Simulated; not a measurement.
## C2H7Si (charge +1): single-point calculation

The run: single-point calculation of C2H7Si, charge +1. Method and program: RKS wB97M-V/def2-TZVPP.

The geometry comes from this level: PBE0-D4/def2-TZVP.

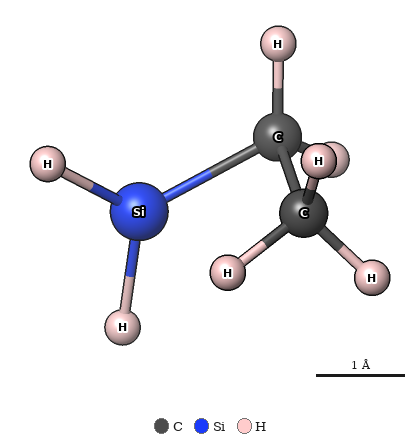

The structure (ball-and-stick view, seen at a tilt). Bond lengths as drawn: C–C 1.56 Å, C–H 1.09 to 1.16 Å, C–Si 1.80 Å and H–Si 1.47 Å.

## Input file
```yaml
crystal:
  periodic: [false, false, false]
  atoms:
    - {symbol: C, position_ang: [-0.651981, 0.468380, -0.541689]}
    - {symbol: C, position_ang: [-0.147400, -0.969818, -0.226912]}
    - {symbol: Si, position_ang: [0.945390, -0.024986, 0.848963]}
    - {symbol: H, position_ang: [-1.681956, 0.631497, -0.230012]}
    - {symbol: H, position_ang: [-0.471418, 0.762038, -1.574044]}
    - {symbol: H, position_ang: [-0.112995, 1.318342, 0.026337]}
    - {symbol: H, position_ang: [0.305430, -1.460589, -1.082778]}
    - {symbol: H, position_ang: [-0.897688, -1.590290, 0.253196]}
    - {symbol: H, position_ang: [0.508637, 0.341293, 2.204752]}
    - {symbol: H, position_ang: [2.203981, 0.524133, 0.322186]}
basis:
  gaussian: {orbitals: def2-TZVPP}
total_charge: 1
hamiltonian: {xc: {name: wB97M-V}}
```

Hardware: 2 threads of Arm Neoverse V1, 23 GiB of memory available, shared host.

Run as:
```bash
dft run in.yaml --threads 2 --pin off --events-out ev --progress --plain --max-ram 4352MiB
```

## What the program printed
```
Functional definition: wB97M-V
  name "wB97M-V"
  cite "Mardirossian & Head-Gordon, J. Chem. Phys. 144, 214110 (2016) doi:10.1063/1.4952647"
  cite "Becke, J. Chem. Phys. 107, 8554 (1997) doi:10.1063/1.475007"
  cite "Vydrov & Van Voorhis, J. Chem. Phys. 133, 244103 (2010) doi:10.1063/1.3521275"
  # Of w^i u^j: cxij and so on, Table III.
  parameter omega = 0.3/bohr
  parameter cx = 0.15
  parameter cx01 = 1.007
  parameter cx10 = 0.259
  parameter css00 = 0.443
  parameter css04 = -1.437
  parameter css10 = -4.535
  parameter css20 = -3.390
  parameter css43 = 4.278
  parameter cos00 = 1.000
  parameter cos10 = 1.358
  parameter cos20 = 2.924
  parameter cos21 = -8.812
  parameter cos60 = -1.390
  parameter cos61 = 9.142
  parameter b = 6.0
  parameter c = 0.01
  gx(w, u) = 1 - cx + cx01*u + cx10*w
  gss(w, u) = css00 + css04*u^4 + css10*w + css20*w^2 + css43*w^4*u^3
  gos(w, u) = cos00 + cos10*w + (cos20 + cos21*u)*w^2 + (cos60 + cos61*u)*w^6
  exchange = spin_sum(e_x_unif_sr(omega)*gx(b97_w, b97_u_x)) + cx*exact_x_sr(omega) + exact_x_lr(omega)
  correlation = spin_sum(e_c_pw_mod_same_spin*gss(b97_w, b97_u_same))
      + integral(e_c_pw_mod_opposite_spin*gos(b97_w_opposite, b97_u_opposite)) + vv10(b, c)
1064 factors; their error is unknown
277 factors; integrals over basis functions are off by at most 1.1e-5 eV
mean field evaluation 1: about -10047.4399 eV, gradient 6.3e1 eV
mean field evaluation 2: about -10049.0285 eV, gradient 5.5e1 eV
mean field evaluation 4: about -10056.3522 eV, gradient 7.6e-1 eV
mean field evaluation 8: about -10056.3519 eV, gradient 5.1e-1 eV
mean field evaluation 16: about -10056.3522 eV, gradient 5.8e-5 eV
mean field -10056.35219458 eV, -369.5641267105 hartree, gradient 5.8e-5 eV, S^2 0.000000; 0 other end points of the search recorded, 0 dependent functions left out
reference -10056.35224200 eV, -369.5641284532 hartree; 16, 16 occupied and 186, 186 virtual orbitals, 1064 factors
Total energy: -10056.35224200 eV, -369.5641284532 hartree
```

## Summary

- outcome: converged
- total energy: −10056.3522 eV
- SCF solution under orbital rotations: stable
- wall time: 8 s (CPU time 16 s)
- peak memory: 0.41 GiB
